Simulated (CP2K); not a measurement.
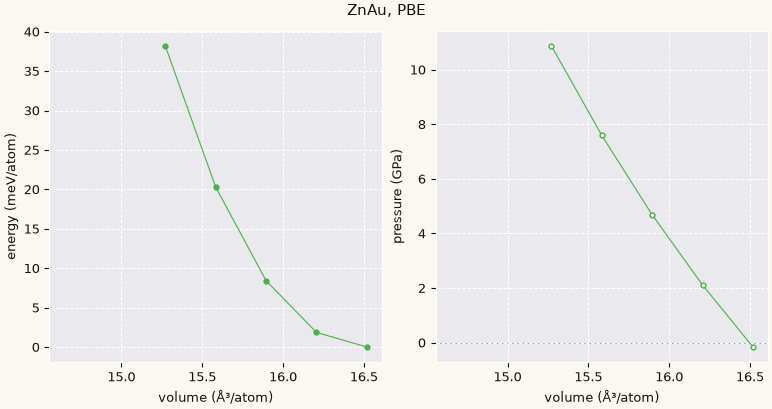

The figure shows the energy and pressure against volume for ZnAu, space group Pm-3m (No. 221).

Starting cell:
```xyz
2
Lattice="3.1470 0.0000 0.0000 0.0000 3.1470 0.0000 0.0000 0.0000 3.1470" Properties=species:S:1:pos:R:3 pbc="T T T"
Au    0.0000    0.0000    0.0000
Zn    1.5735    1.5735    1.5735
```

How it was computed, with CP2K 2026.2: DFT in Gaussian orbitals with a plane-wave density, no spin polarisation; energies at scaled volumes of the given cell, shape and fractions fixed, counted from the fit's minimum, third-order Birch-Murnaghan fit. Level: PBE.

k mesh 8×8×8; occupations Fermi–Dirac; smearing width 0.05 eV; potentials GTH PBE with UZH TZVP basis; density cutoff 6803 eV; program settings ngrids 5, basis sets Au TZVP-MOLOPT-PBE-GTH-q11, basis sets Zn TZVP-MOLOPT-PBE-GTH-q12, cutoff ry 500 Ry, rel cutoff ry 60 Ry.

The points at volume 14.65 Å³/atom and 14.96 Å³/atom are left out of the plot. What values does the calculation give there?

```csv
volume (Å³/atom),energy (meV/atom),pressure (GPa)
14.65,95.23,18.77
14.96,62.87,14.58
```

Caveats: the fit and the printed pressures don't fully agree, or the minimum lies near the end of the range; spin-orbit coupling left out, heavy elements.

The PBE equation of state behind this (2 atoms in its input) needed 11 min (wall time) on one thread of Arm Neoverse V2. The host was shared with other jobs, which can slow a run.
